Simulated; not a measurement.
# TlF (101): surface energy and levels, part 2 of 4

This session takes TlF and sets out to find the bulk's equilibrium cell, then compute energy, relaxation and work function or band edges of the (101) face.

DFT PBEsol, scalar-relativistic, plane waves, PAW. The steps go on from the part before.

## Step 3: The relaxation

Input file input.yaml:

```yaml
crystal:
  lattice:
    - [-1.8855000237, 1.8855000237, 3.0575000385]
    - [1.8855000237, -1.8855000237, 3.0575000385]
    - [1.8855000237, 1.8855000237, -3.0575000385]
  atoms:
    - { symbol: Tl, position: [0.0, 0.0, 0.0] }
    - { symbol: F, position: [0.5, 0.5, 0.0] }
basis:
  ecutwfc: 420
kpoints:
  mp_grid: { grid: [10, 10, 10] }
hamiltonian:
  xc: pbesol
scf:
  occupations: { method: gaussian, width: 0.02 }
output:
  forces: true
  stress: true
  eigenvalues: true
relax:
  adjacent_minimum: "off"
  f_tol: 0.005
  max_steps: 80
  cell: { stress_tol: 0.05 }
```

Command:

```
$ dft run input.yaml --threads 2 --pin off --max-ram 4096MiB --backend cpu --events-out ev --progress --plain --runs-dir out
```

The log of the run:

```text
Warning: RAYON_NUM_THREADS=2 ignored (pool sized by the plan → 2); use --threads N
Engine: dft, x86_64-unknown-linux-gnu
Pseudopotentials: kind: paw
Pseudopotential: Tl, paw, valence charge 13, recommended cutoff 420 eV (normal), Tl.paw
Pseudopotential: F, paw, valence charge 7, recommended cutoff 420 eV (normal), F.paw
Functional definition: PBEsol
  exchange = pbesol_x
  correlation = pbesol_c
Crystal: 2 atoms, lattice volume = 43.479 Å³
Basis set: ecut = 420 eV, 831 PW (Γ), exchange–correlation on 60×60×60 points (8 copies of the dense FFT grid, shifted against one another)
Bands: 14, of which v1, the nominal top of the filled ones, is band 10 counted from 1 (9 counted from 0)
Symmetry: 16 space group operations
Space group: I4/mmm (ITA 139), of the structure as read, at distance tolerance 3.5e-5 Å
k-points: 102 of 1000
Non-local potential: Tl, projectors of the file, l = 0: 2, l = 1: 2, l = 2: 2, l = 3: 1
Non-local potential: F, projectors of the file, l = 0: 2, l = 1: 2, l = 2: 1
PAW form: soft (Blöchl's): semilocal exchange-correlation on the pseudo side does not see the compensation charge
PAW frozen core: Tl, regenerated for the run's functional, and the local potential with it (the file was generated under x = pbe(κ = 0.804, μ = 0.2195149727645171), c = pbe(β = 0.06672455060314922))
PAW frozen core: F, regenerated for the run's functional, and the local potential with it (the file was generated under x = pbe(κ = 0.804, μ = 0.2195149727645171), c = pbe(β = 0.06672455060314922))
PAW one-centre angular grid: Tl, 590 points (default); XC on 64 Gauss nodes
PAW one-centre angular grid: F, 110 points (default); XC on 64 Gauss nodes
Initial density: superposition of atomic densities (neutral atoms: chi_scale 0, normalization atom), corrected by the library's trained network
Initial wavefunctions: pseudopotential atomic-orbital guess
Functional: x = pbesol(κ = 0.804, μ = 0.12345679012345678), c = pbesol(β = 0.046)
SCF iter   1: F=—  HF=-12096.505149 eV  |F-HF|=—  |Δ(HF+E_count)|=         —  Δρ=1.26e-2  dr2=5.04e-2  ethr=1.77e-3  ⟨swp⟩=6.0  Hψ=7687  notcnv=0
preconditioner: auto → none  [insulator: Δε(μ)=1.684 eV  Ē_g=15.137 eV  σ=0.020 eV  W_gap=1.00  n_scr=14 (ndim 8)  ℏωp=25.2 eV  f_vac=0.041  D(μ)=0.00/eV (n_scr^D=0)  ε∞_Penn≈3.8]
SCF iter   2: F=—  HF=-12096.500595 eV  |F-HF|=—  |Δ(HF+E_count)|=   4.55e-3  Δρ=1.08e-2  dr2=3.47e-2  ethr=2.52e-4  ⟨swp⟩=2.0  Hψ=3658  notcnv=0
SCF iter   3: F=—  HF=-12096.491831 eV  |F-HF|=—  |Δ(HF+E_count)|=   8.76e-3  Δρ=7.86e-4  dr2=1.35e-4  ethr=1.74e-4  ⟨swp⟩=2.0  Hψ=2454  notcnv=0
SCF iter   4: F=—  HF=-12096.491822 eV  |F-HF|=—  |Δ(HF+E_count)|=   8.53e-6  Δρ=2.74e-4  dr2=1.09e-5  ethr=6.76e-7  ⟨swp⟩=2.7  Hψ=2964  notcnv=0
SCF iter   5: F=—  HF=-12096.491830 eV  |F-HF|=—  |Δ(HF+E_count)|=   7.40e-6  Δρ=1.76e-5  dr2=1.70e-7  ethr=5.43e-8  ⟨swp⟩=2.5  Hψ=2417  notcnv=0
SCF iter   6: F=-12096.491830 eV  HF=-12096.491830 eV  |F-HF|=5.97e-9  |Δ(HF+E_count)|=   1.44e-8  Δρ=6.85e-6  dr2=8.52e-9  ethr=5.00e-10  ⟨swp⟩=4.8  Hψ=5805  notcnv=0
SCF 1 converged in 6 iterations: F = -12096.491830 eV  dr2 = 8.52e-9
relax step   1: F+E_penalty+E_count = -12096.49182979 eV  Δ(F+E_penalty+E_count) = +0.000e0 eV  max|allowed force component| = 5.916e-31 eV/Å  Δτ_max = 0.0000 Å  P = +0.355 GPa  Ω = 43.479 Å³  (6 SCF iters, dr2 threshold 1.00e-7 eV, accepted)
Crystal: 2 atoms, lattice volume = 43.047 Å³
Basis set: ecut = 420 eV, 853 PW (Γ), exchange–correlation on 60×60×60 points (8 copies of the dense FFT grid, shifted against one another)
Initial density: handed on by an earlier stage of this run
Initial wavefunctions: those handed on with the density
iter 1 solved again at ethr=1.76e-5 eV; its pass at ethr=3.10e-3 eV (dr2=3.53e-3 eV) is discarded
SCF iter   1: F=—  HF=-12096.529708 eV  |F-HF|=—  |Δ(HF+E_count)|=         —  Δρ=3.73e-3  dr2=3.58e-3  ethr=1.76e-5  ⟨swp⟩=1.9  Hψ=10963  notcnv=0
preconditioner: auto → none  [insulator: Δε(μ)=1.843 eV  Ē_g=15.221 eV  σ=0.020 eV  W_gap=1.00  n_scr=14 (ndim 8)  ℏωp=25.3 eV  f_vac=0.030  D(μ)=0.00/eV (n_scr^D=0)  ε∞_Penn≈3.8]
SCF iter   2: F=—  HF=-12096.529042 eV  |F-HF|=—  |Δ(HF+E_count)|=   6.66e-4  Δρ=2.60e-3  dr2=1.75e-3  ethr=1.76e-5  ⟨swp⟩=2.0  Hψ=2840  notcnv=0
SCF iter   3: F=—  HF=-12096.528653 eV  |F-HF|=—  |Δ(HF+E_count)|=   3.89e-4  Δρ=1.05e-3  dr2=2.61e-4  ethr=8.76e-6  ⟨swp⟩=2.0  Hψ=2755  notcnv=0
SCF iter   4: F=—  HF=-12096.528584 eV  |F-HF|=—  |Δ(HF+E_count)|=   6.89e-5  Δρ=3.12e-4  dr2=2.19e-5  ethr=1.31e-6  ⟨swp⟩=1.2  Hψ=1478  notcnv=0
SCF iter   5: F=—  HF=-12096.528582 eV  |F-HF|=—  |Δ(HF+E_count)|=   1.94e-6  Δρ=4.33e-5  dr2=3.78e-7  ethr=1.09e-7  ⟨swp⟩=2.5  Hψ=2364  notcnv=0
SCF iter   6: F=-12096.528582 eV  HF=-12096.528582 eV  |F-HF|=6.73e-10  |Δ(HF+E_count)|=   5.32e-8  Δρ=4.59e-6  dr2=3.49e-9  ethr=1.00e-9  ⟨swp⟩=5.0  Hψ=6427  notcnv=0
SCF 2 converged in 6 iterations: F = -12096.528582 eV  dr2 = 3.49e-9
relax step   2: F+E_penalty+E_count = -12096.52858180 eV  Δ(F+E_penalty+E_count) = -3.675e-2 eV  max|allowed force component| = 9.516e-30 eV/Å  Δτ_max = 0.0000 Å  P = -0.318 GPa  Ω = 43.047 Å³  energy of the carried Pulay correction = +7.729e-4 eV  (6 SCF iters, dr2 threshold 2.00e-7 eV, accepted)
Crystal: 2 atoms, lattice volume = 41.210 Å³
Basis set: ecut = 420 eV, 837 PW (Γ), exchange–correlation on 60×60×60 points (8 copies of the dense FFT grid, shifted against one another)
iter 1 solved again at ethr=9.83e-5 eV; its pass at ethr=3.10e-3 eV (dr2=1.97e-2 eV) is discarded
SCF iter   1: F=—  HF=-12096.548815 eV  |F-HF|=—  |Δ(HF+E_count)|=         —  Δρ=6.82e-3  dr2=2.01e-2  ethr=9.83e-5  ⟨swp⟩=1.1  Hψ=10631  notcnv=0
preconditioner: auto → none  [insulator: Δε(μ)=1.645 eV  Ē_g=15.401 eV  σ=0.020 eV  W_gap=1.00  n_scr=14 (ndim 8)  ℏωp=25.9 eV  f_vac=0.021  D(μ)=0.00/eV (n_scr^D=0)  ε∞_Penn≈3.8]
SCF iter   2: F=—  HF=-12096.546819 eV  |F-HF|=—  |Δ(HF+E_count)|=   2.00e-3  Δρ=7.67e-3  dr2=1.45e-2  ethr=9.83e-5  ⟨swp⟩=2.5  Hψ=2940  notcnv=0
SCF iter   3: F=—  HF=-12096.543305 eV  |F-HF|=—  |Δ(HF+E_count)|=   3.51e-3  Δρ=1.36e-3  dr2=3.78e-4  ethr=7.23e-5  ⟨swp⟩=2.0  Hψ=2600  notcnv=0
SCF iter   4: F=—  HF=-12096.543147 eV  |F-HF|=—  |Δ(HF+E_count)|=   1.57e-4  Δρ=1.11e-4  dr2=2.57e-6  ethr=1.89e-6  ⟨swp⟩=2.1  Hψ=2594  notcnv=0
SCF iter   5: F=—  HF=-12096.543148 eV  |F-HF|=—  |Δ(HF+E_count)|=   2.64e-7  Δρ=3.57e-5  dr2=1.18e-7  ethr=1.00e-9  ⟨swp⟩=7.0  Hψ=7914  notcnv=0
SCF iter   6: F=-12096.543148 eV  HF=-12096.543148 eV  |F-HF|=6.47e-9  |Δ(HF+E_count)|=   2.05e-7  Δρ=4.12e-6  dr2=8.92e-9  ethr=5.91e-10  ⟨swp⟩=2.0  Hψ=5200  notcnv=0
SCF 3 converged in 6 iterations: F = -12096.543148 eV  dr2 = 8.92e-9
relax step   3: F+E_penalty+E_count = -12096.54314790 eV  Δ(F+E_penalty+E_count) = -1.457e-2 eV  max|allowed force component| = 1.763e-28 eV/Å  Δτ_max = 0.0000 Å  P = +1.035 GPa  Ω = 41.210 Å³  energy of the carried Pulay correction = +4.645e-3 eV  (6 SCF iters, dr2 threshold 2.00e-7 eV, accepted)
Crystal: 2 atoms, lattice volume = 42.304 Å³
Basis set: ecut = 420 eV, 869 PW (Γ), exchange–correlation on 60×60×60 points (8 copies of the dense FFT grid, shifted against one another)
iter 1 solved again at ethr=2.99e-5 eV; its pass at ethr=3.10e-3 eV (dr2=5.99e-3 eV) is discarded
SCF iter   1: F=—  HF=-12096.545586 eV  |F-HF|=—  |Δ(HF+E_count)|=         —  Δρ=3.46e-3  dr2=6.27e-3  ethr=2.99e-5  ⟨swp⟩=2.0  Hψ=9963  notcnv=0
preconditioner: auto → none  [insulator: Δε(μ)=1.904 eV  Ē_g=15.316 eV  σ=0.020 eV  W_gap=1.00  n_scr=14 (ndim 8)  ℏωp=25.5 eV  f_vac=0.028  D(μ)=0.00/eV (n_scr^D=0)  ε∞_Penn≈3.8]
SCF iter   2: F=—  HF=-12096.544947 eV  |F-HF|=—  |Δ(HF+E_count)|=   6.39e-4  Δρ=4.32e-3  dr2=4.65e-3  ethr=2.99e-5  ⟨swp⟩=2.5  Hψ=2931  notcnv=0
SCF iter   3: F=—  HF=-12096.543839 eV  |F-HF|=—  |Δ(HF+E_count)|=   1.11e-3  Δρ=6.22e-4  dr2=8.92e-5  ethr=2.33e-5  ⟨swp⟩=2.0  Hψ=2555  notcnv=0
SCF iter   4: F=—  HF=-12096.543800 eV  |F-HF|=—  |Δ(HF+E_count)|=   3.87e-5  Δρ=1.05e-4  dr2=2.26e-6  ethr=4.46e-7  ⟨swp⟩=2.3  Hψ=1999  notcnv=0
SCF iter   5: F=-12096.543800 eV  HF=-12096.543800 eV  |F-HF|=4.84e-8  |Δ(HF+E_count)|=   3.19e-7  Δρ=1.63e-5  dr2=7.25e-8  ethr=1.00e-9  ⟨swp⟩=5.8  Hψ=6972  notcnv=0
SCF 4 converged in 5 iterations: F = -12096.543800 eV  dr2 = 7.25e-8
relax step   4: F+E_penalty+E_count = -12096.54380007 eV  Δ(F+E_penalty+E_count) = -6.522e-4 eV  max|allowed force component| = 1.578e-30 eV/Å  Δτ_max = 0.0000 Å  P = -0.160 GPa  Ω = 42.304 Å³  energy of the carried Pulay correction = +2.239e-3 eV  (5 SCF iters, dr2 threshold 2.00e-7 eV, accepted)
Crystal: 2 atoms, lattice volume = 42.150 Å³
iter 1 solved again at ethr=8.23e-7 eV; its pass at ethr=3.10e-3 eV (dr2=1.65e-4 eV) is discarded
SCF iter   1: F=—  HF=-12096.544250 eV  |F-HF|=—  |Δ(HF+E_count)|=         —  Δρ=4.97e-4  dr2=1.27e-4  ethr=8.23e-7  ⟨swp⟩=2.2  Hψ=9308  notcnv=0
preconditioner: auto → none  [insulator: Δε(μ)=1.823 eV  Ē_g=15.316 eV  σ=0.020 eV  W_gap=1.00  n_scr=14 (ndim 8)  ℏωp=25.6 eV  f_vac=0.027  D(μ)=0.00/eV (n_scr^D=0)  ε∞_Penn≈3.8]
SCF iter   2: F=—  HF=-12096.544239 eV  |F-HF|=—  |Δ(HF+E_count)|=   1.13e-5  Δρ=6.18e-4  dr2=9.51e-5  ethr=6.36e-7  ⟨swp⟩=2.0  Hψ=2453  notcnv=0
SCF iter   3: F=—  HF=-12096.544217 eV  |F-HF|=—  |Δ(HF+E_count)|=   2.26e-5  Δρ=8.69e-5  dr2=1.61e-6  ethr=4.76e-7  ⟨swp⟩=2.0  Hψ=2004  notcnv=0
SCF iter   4: F=—  HF=-12096.544215 eV  |F-HF|=—  |Δ(HF+E_count)|=   1.38e-6  Δρ=9.01e-6  dr2=1.85e-8  ethr=3.56e-10  ⟨swp⟩=3.6  Hψ=5827  notcnv=0
SCF iter   5: F=-12096.544215 eV  HF=-12096.544215 eV  |F-HF|=5.97e-10  |Δ(HF+E_count)|=   3.59e-9  Δρ=1.51e-6  dr2=5.59e-10  ethr=9.27e-11  ⟨swp⟩=1.9  Hψ=4853  notcnv=0
SCF 5 converged in 5 iterations: F = -12096.544215 eV  dr2 = 5.59e-10
relax step   5: F+E_penalty+E_count = -12096.54421518 eV  Δ(F+E_penalty+E_count) = -4.151e-4 eV  max|allowed force component| = 6.533e-31 eV/Å  Δτ_max = 0.0000 Å  P = -0.007 GPa  Ω = 42.150 Å³  energy of the carried Pulay correction = +2.572e-3 eV  (5 SCF iters, dr2 threshold 7.12e-8 eV, accepted)
Basis set: ecut = 420 eV, 869 PW (Γ), exchange–correlation on 54×54×54 points (8 copies of the dense FFT grid, shifted against one another)
Initial wavefunctions: pseudopotential atomic-orbital guess (no wavefunctions were taken with the density)
iter 1 solved again at ethr=1.07e-7 eV; its pass at ethr=3.10e-3 eV (dr2=2.13e-5 eV) is discarded
SCF iter   1: F=—  HF=-12096.546763 eV  |F-HF|=—  |Δ(HF+E_count)|=         —  Δρ=4.30e-4  dr2=9.51e-6  ethr=1.07e-7  ⟨swp⟩=3.4  Hψ=12093  notcnv=0
preconditioner: auto → none  [insulator: Δε(μ)=1.832 eV  Ē_g=15.318 eV  σ=0.020 eV  W_gap=1.00  n_scr=14 (ndim 8)  ℏωp=25.6 eV  f_vac=0.026  D(μ)=0.00/eV (n_scr^D=0)  ε∞_Penn≈3.8]
SCF iter   2: F=—  HF=-12096.546790 eV  |F-HF|=—  |Δ(HF+E_count)|=   2.65e-5  Δρ=2.06e-4  dr2=2.38e-6  ethr=4.75e-8  ⟨swp⟩=2.2  Hψ=1761  notcnv=0
SCF iter   3: F=—  HF=-12096.546803 eV  |F-HF|=—  |Δ(HF+E_count)|=   1.27e-5  Δρ=1.21e-4  dr2=4.03e-6  ethr=1.19e-8  ⟨swp⟩=2.0  Hψ=2446  notcnv=0
SCF iter   4: F=—  HF=-12096.546802 eV  |F-HF|=—  |Δ(HF+E_count)|=   6.33e-7  Δρ=1.25e-5  dr2=8.46e-9  ethr=1.19e-8  ⟨swp⟩=2.0  Hψ=2446  notcnv=0
SCF iter   5: F=—  HF=-12096.546802 eV  |F-HF|=—  |Δ(HF+E_count)|=   4.20e-8  Δρ=1.49e-6  dr2=4.58e-10  ethr=4.23e-11  ⟨swp⟩=2.0  Hψ=2448  notcnv=0
SCF iter   6: F=-12096.546802 eV  HF=-12096.546802 eV  |F-HF|=3.64e-12  |Δ(HF+E_count)|=  7.64e-11  Δρ=2.70e-7  dr2=1.32e-11  ethr=1.00e-12  ⟨swp⟩=3.6  Hψ=6733  notcnv=0
SCF 6 converged in 6 iterations: F = -12096.546802 eV  dr2 = 1.32e-11
relax step   6: F+E_penalty+E_count = -12096.54680196 eV  Δ(F+E_penalty+E_count) = -2.587e-3 eV  max|allowed force component| = 3.057e-30 eV/Å  Δτ_max = 0.0000 Å  P = +0.064 GPa  Ω = 42.150 Å³  stress off target by 2.32e-1 GPa  SCF on the basis re-selected at this cell (its energy is not comparable with the rows above)  (6 SCF iters)
basis re-selected at this cell: Δ(F+E_penalty+E_count) = -2.587e-3 eV, ΔP = +0.071 GPa vs the last step (what re-selecting the basis moved, of the pressure what is left beyond the Pulay correction that the steps carried, after the strain that the cell walked since its last selection, with what the two solves' SCF thresholds leave and, on support functions, any second-order correction that the steps lacked; it is no measure of the basis error at this ecutwfc). The dense FFT grid was sized anew with the basis: this SCF ran on 27×27×27 points, the steps before it on 30×30×30, so part of this shift can come from that change (see relax.cell in the input reference). This SCF's stress stands 2.32e-1 GPa from its target on what of the cell is left free (relax.cell.stress_tol is 5.00e-2 GPa) and its largest allowed force component is 3.06e-30 eV/Å (relax.f_tol is 5.00e-3 eV/Å): not within both, so this SCF does not close the relaxation
Crystal: 2 atoms, lattice volume = 42.198 Å³
iter 1 solved again at ethr=2.24e-7 eV; its pass at ethr=3.10e-3 eV (dr2=4.49e-5 eV) is discarded
SCF iter   1: F=—  HF=-12096.547092 eV  |F-HF|=—  |Δ(HF+E_count)|=         —  Δρ=4.39e-4  dr2=4.55e-5  ethr=2.24e-7  ⟨swp⟩=2.2  Hψ=10558  notcnv=0
preconditioner: auto → none  [insulator: Δε(μ)=1.839 eV  Ē_g=15.312 eV  σ=0.020 eV  W_gap=1.00  n_scr=14 (ndim 8)  ℏωp=25.6 eV  f_vac=0.028  D(μ)=0.00/eV (n_scr^D=0)  ε∞_Penn≈3.8]
SCF iter   2: F=—  HF=-12096.547073 eV  |F-HF|=—  |Δ(HF+E_count)|=   1.86e-5  Δρ=2.59e-4  dr2=1.48e-5  ethr=2.24e-7  ⟨swp⟩=2.2  Hψ=1880  notcnv=0
SCF iter   3: F=—  HF=-12096.547071 eV  |F-HF|=—  |Δ(HF+E_count)|=   2.10e-6  Δρ=1.73e-4  dr2=9.07e-6  ethr=7.40e-8  ⟨swp⟩=2.0  Hψ=2446  notcnv=0
SCF iter   4: F=-12096.547069 eV  HF=-12096.547069 eV  |F-HF|=6.49e-9  |Δ(HF+E_count)|=   2.32e-6  Δρ=1.29e-5  dr2=7.55e-9  ethr=6.72e-10  ⟨swp⟩=3.7  Hψ=5832  notcnv=0
SCF 7 converged in 4 iterations: F = -12096.547069 eV  dr2 = 7.55e-9
relax step   7: F+E_penalty+E_count = -12096.54706896 eV  Δ(F+E_penalty+E_count) = -2.670e-4 eV  max|allowed force component| = 1.719e-28 eV/Å  Δτ_max = 0.0000 Å  P = +0.004 GPa  Ω = 42.198 Å³  energy of the carried Pulay correction = -1.078e-4 eV  (4 SCF iters, dr2 threshold 1.34e-7 eV, accepted)
iter 1 solved again at ethr=4.34e-8 eV; its pass at ethr=3.10e-3 eV (dr2=8.69e-6 eV) is discarded
SCF iter   1: F=—  HF=-12096.547204 eV  |F-HF|=—  |Δ(HF+E_count)|=         —  Δρ=4.12e-5  dr2=8.14e-8  ethr=4.34e-8  ⟨swp⟩=3.0  Hψ=12103  notcnv=0
preconditioner: auto → none  [insulator: Δε(μ)=1.837 eV  Ē_g=15.312 eV  σ=0.020 eV  W_gap=1.00  n_scr=14 (ndim 8)  ℏωp=25.6 eV  f_vac=0.028  D(μ)=0.00/eV (n_scr^D=0)  ε∞_Penn≈3.8]
SCF iter   2: F=—  HF=-12096.547197 eV  |F-HF|=—  |Δ(HF+E_count)|=   6.30e-6  Δρ=1.95e-5  dr2=2.06e-8  ethr=4.07e-10  ⟨swp⟩=2.3  Hψ=2094  notcnv=0
SCF iter   3: F=—  HF=-12096.547198 eV  |F-HF|=—  |Δ(HF+E_count)|=   3.06e-7  Δρ=1.06e-5  dr2=3.08e-8  ethr=1.03e-10  ⟨swp⟩=2.0  Hψ=2447  notcnv=0
SCF iter   4: F=—  HF=-12096.547198 eV  |F-HF|=—  |Δ(HF+E_count)|=   1.11e-9  Δρ=1.15e-6  dr2=9.31e-11  ethr=1.03e-10  ⟨swp⟩=2.0  Hψ=2445  notcnv=0
SCF iter   5: F=-12096.547198 eV  HF=-12096.547198 eV  |F-HF|=1.09e-11  |Δ(HF+E_count)|=   1.16e-9  Δρ=1.77e-7  dr2=4.44e-12  ethr=1.00e-12  ⟨swp⟩=5.0  Hψ=5686  notcnv=0
SCF 8 converged in 5 iterations: F = -12096.547198 eV  dr2 = 4.44e-12
relax step   8: F+E_penalty+E_count = -12096.54719779 eV  Δ(F+E_penalty+E_count) = -1.288e-4 eV  max|allowed force component| = 1.768e-28 eV/Å  Δτ_max = 0.0000 Å  P = +0.010 GPa  Ω = 42.198 Å³  stress off target by 4.45e-2 GPa  SCF on the basis re-selected at this cell (its energy is not comparable with the rows above)  (5 SCF iters)
basis re-selected at this cell: Δ(F+E_penalty+E_count) = -1.288e-4 eV, ΔP = +0.006 GPa vs the last step (what re-selecting the basis moved, of the pressure what is left beyond the Pulay correction that the steps carried, after the strain that the cell walked since its last selection, with what the two solves' SCF thresholds leave and, on support functions, any second-order correction that the steps lacked; it is no measure of the basis error at this ecutwfc). This SCF's stress stands 4.45e-2 GPa from its target on what of the cell is left free (relax.cell.stress_tol is 5.00e-2 GPa) and its largest allowed force component is 1.77e-28 eV/Å (relax.f_tol is 5.00e-3 eV/Å): within both
SCF converged after 5 iterations
Free energy (F): -12096.547198 eV
Harris-Foulkes:  -12096.547198 eV  (|F-HF|=1.09e-11)
Internal energy: -12096.547198 eV  (E = F + TS)
E sigma→0 (E₀):  -12096.547198 eV
Fermi energy:    6.631534 eV
--- Per-component energies (eV) ---
  E_band       = -44.766188
  E_kinetic    = 537.018238
  E_local      = -1504.773114  (includes V_loc(G=0)·N_el)
  E_nonlocal   = 393.794936
  E_hartree    = 554.158664
  E_xc         = -307.839587
  E_vxc        = -243.765932  (∫ρ·V_xc dr)
  E_paw        = -10208.482962  (= ΣΔE_a)
  E_vpaw       = -335.359737  (= ΣTr[D̂ρ^β])
  E_aug_tail   = 0.002032  (compensation charges beyond the density's cutoff)
  E_ewald      = -1560.506113
  E_core_change = 0.080708  (= ΣΔE_core)
  E_smearing   = -0.000000  (= −TS)
  E_closure    = 0.000000  (closes the sum)
  Σ components = -12096.547198   (vs F -12096.547198, Δ=0.00e0)
--- Forces (eV/Å), atoms counted from 1 ---
  atom   1  Tl     0.00000000    -0.00000000     0.00000000
  atom   2  F     -0.00000000    -0.00000000     0.00000000
  max |Σ_I F_I| component: 3.26e-28 eV/Å
--- Stress (GPa, compression-positive) ---
        0.036898      -0.000000      -0.000000
       -0.000000       0.036898      -0.000000
       -0.000000       0.000000      -0.044507
  P = ⅓ Tr σ = 0.0098 GPa (0.098 kbar)
--- Band table (eV; the first three rows and the last of 102) ---
  k-point 0: bands = ["-15.3605", "-3.7712", "-3.7705", "-3.7705", "-3.6493", "-3.6467", "0.6536", "3.0256", "3.0256", "3.0310", "15.6548", "15.6807", "15.6807", "17.7629"]
  k-point 1: bands = ["-15.3504", "-3.7816", "-3.7533", "-3.7528", "-3.6778", "-3.6404", "0.5986", "3.0026", "3.0083", "3.3607", "14.2697", "15.0084", "15.0286", "16.8148"]
  k-point 2: bands = ["-15.3270", "-3.8105", "-3.7255", "-3.7040", "-3.7037", "-3.6188", "0.6167", "2.9307", "2.9372", "4.0025", "12.0069", "14.0331", "14.0486", "15.7949"]
  k-point 101: bands = ["-15.2856", "-3.8855", "-3.6288", "-3.5608", "-3.5557", "-3.5557", "1.8848", "2.6687", "2.6687", "3.1897", "9.5633", "12.8208", "12.8208", "14.5261"]
--- Relaxed structure (6 steps of the walk, 6 accepted, 2 SCFs on fresh bases) ---
  F+E_penalty+E_count = -12096.54719779 eV   max|allowed force component| = 1.768e-28 eV/Å   (the final SCF, on the basis selected at the relaxed cell)
  cell:  # Å, volume = 42.1983 Å³
    - [-1.9526768078607264, 1.9526768078607264, 2.766775156990077]
    - [1.9526768078607264, -1.9526768078607264, 2.766775156990077]
    - [1.9526768078607264, 1.9526768078607264, -2.766775156990077]
  atoms:
    - { symbol: Tl, position: [1.574758724559241e-35, 4.1283650891562287e-35, 2.5536063645969874e-35] }
    - { symbol: F, position: [0.5000000000000001, 0.5000000000000001, -4.0961310804069955e-36] }
```

Wall time 12 s (2 threads of Intel Xeon Platinum 8488C (Sapphire Rapids), shared host); peak memory 0.43 GiB.

The steps of the relaxation:

```
step  energy from step 1 (eV/cell)  largest force component (eV/Å)  pressure (GPa)  volume (Å³)
   1                        0.0000                          0.0000            0.36        43.48
   2                       -0.0368                          0.0000           -0.32        43.05
   3                       -0.0513                          0.0000            1.03        41.21
   4                       -0.0520                          0.0000           -0.16        42.30
   5                       -0.0524                          0.0000           -0.01        42.15
   6                       -0.0550                          0.0000            0.06        42.15
   7                       -0.0552                          0.0000            0.00        42.20
   8                       -0.0554                          0.0000            0.01        42.20
```

Step 1 is the start. Steps 6, 8 each repeat the geometry before them on a plane-wave basis chosen anew, so the energy can jump there without any move.

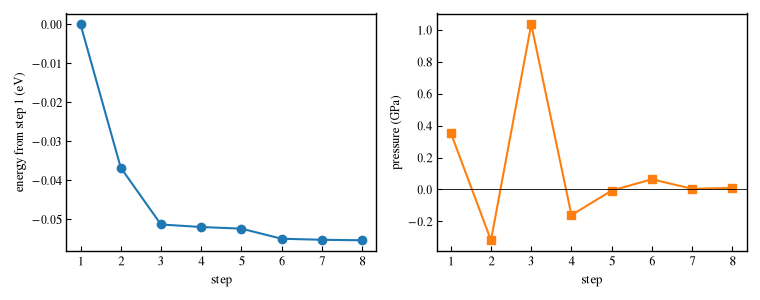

Energy and pressure along the relaxation.

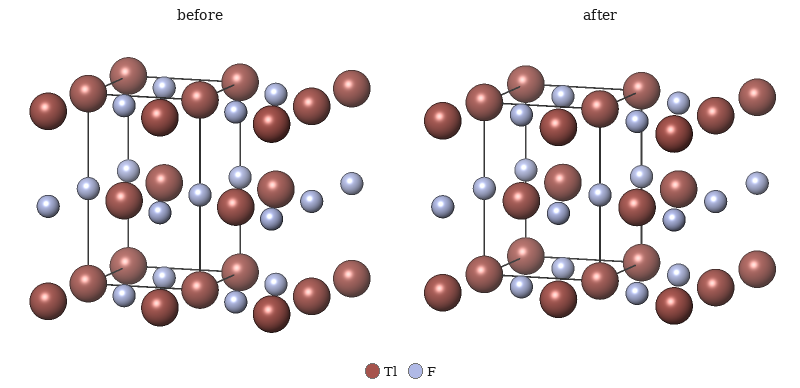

Before and after, at one scale.

Lengths and angles in the start's conventional setting:

|  | before | after | change |
| --- | --- | --- | --- |
| a (Å) | 3.771 | 3.905 | +3.6 % |
| b (Å) | 3.771 | 3.905 | +3.6 % |
| c (Å) | 6.115 | 5.534 | -9.5 % |
| volume (Å³/atom) | 21.74 | 21.10 | -2.9 % |
| shortest distance (Å) | 2.666 | 2.762 | +3.6 % |
| space group (0.01 Å) | I4/mmm | Fm-3m | changed |

The run keeps the 16 symmetry operations of the start, so it could not have lowered the symmetry.

(Continued in part 3 of 4.)
